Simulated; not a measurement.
# Formation energy of V_O(1) in ZrO₂

An O vacancy (V_O(1)) in ZrO₂ (P2₁/c), in a supercell of 48 atoms. The total energies were computed with r²SCAN. The number in brackets tells inequivalent sites apart, in the order of the run's input. Formation energies are given with chemical potentials of the pure elements. For O this is the O-rich limit, where the defect costs the most; under Zr-rich conditions every energy is 5.61 eV lower. The solid line is the lowest formation energy, dotted lines continue each charge state, and the slope is the charge.

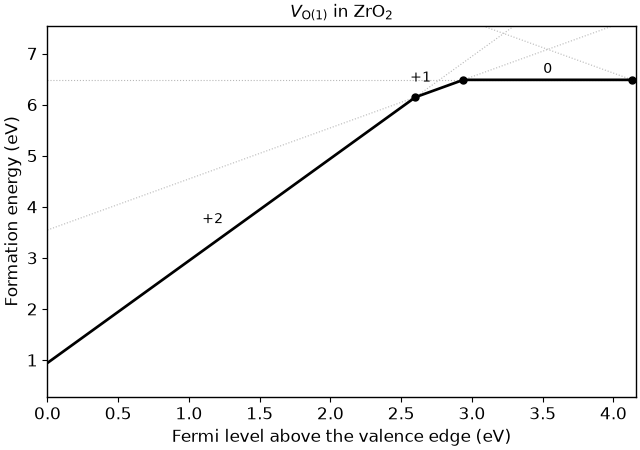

## Read from the plot

1. Which charge state is the lowest with the Fermi level 1.7 eV above the valence edge, and what does the defect cost there?
2. Where is the level ε(+2/+1)?
3. Does it act as a donor or an acceptor when the Fermi level is in the middle of the gap?

## Answers

1. +2, at 4.34 eV.
2. 2.60 eV above the valence edge, which is 1.56 eV below the conduction edge.
3. As a donor: it is positively charged.

Levels within about 0.2 eV of a band edge can't be told from shallow ones in a cell of 48 atoms. Charge states from +2 to −1 were run. Charged states carry corrections for the periodic images and the potential's zero, of up to 0.24 eV. The gap is 4.16 eV in r²SCAN, as a rule still less than the measured one.

Wall times in the study that this comes from, which may hold more runs than are used here, all on 4 threads of Arm Neoverse V1, shared host:

| run | level | formula | atoms | charge | k-mesh | cutoff | runs | wall time |
| --- | --- | --- | --- | --- | --- | --- | --- | --- |
| relaxation of atoms | r2SCAN, spin-polarised | Zr16O31 | 47 | -1 | 1×1×1 | 500 eV | 1 | 4.6 min |
| relaxation of atoms | r2SCAN | Zr16O31 | 47 | 0 | 1×1×1 | 500 eV | 1 | 75 s |
| relaxation of atoms | r2SCAN, spin-polarised | Zr16O31 | 47 | +1 | 1×1×1 | 500 eV | 1 | 2.7 min |
| relaxation of atoms | r2SCAN | Zr16O31 | 47 | +2 | 1×1×1 | 500 eV | 1 | 69 s |
| relaxation of atoms | r2SCAN | ZrO2 | 48 | 0 | 1×1×1 | 500 eV | 1 | 23 s |
| SCF and bands | r2SCAN | ZrO2 | 12 | 0 | 6×6×5 | 500 eV | 2 | 66 to 67 s each |
| SCF and fields at the nuclei, from a saved state | r2SCAN, spin-polarised | Zr16O31 | 47 | -1 | 2×2×2 | 500 eV | 1 | 3 min |
| SCF, from a saved state | r2SCAN | Zr16O31 | 47 | 0 | 2×2×2 | 500 eV | 4 | 64 to 69 s each |
| SCF and fields at the nuclei, from a saved state | r2SCAN, spin-polarised | Zr16O31 | 47 | +1 | 2×2×2 | 500 eV | 1 | 2.3 min |
| SCF, from a saved state | r2SCAN | Zr16O31 | 47 | +2 | 2×2×2 | 500 eV | 1 | 78 s |
| SCF | r2SCAN | ZrO2 | 48 | 0 | 2×2×2 | 500 eV | 1 | 49 s |
| place-levels (post-processing) | r2SCAN | Zr16O31 | 47 | 0 | – | – | 1 | 0.46 s |

Each time is that of one step. Some steps read the files of earlier runs, which need not all be listed here.
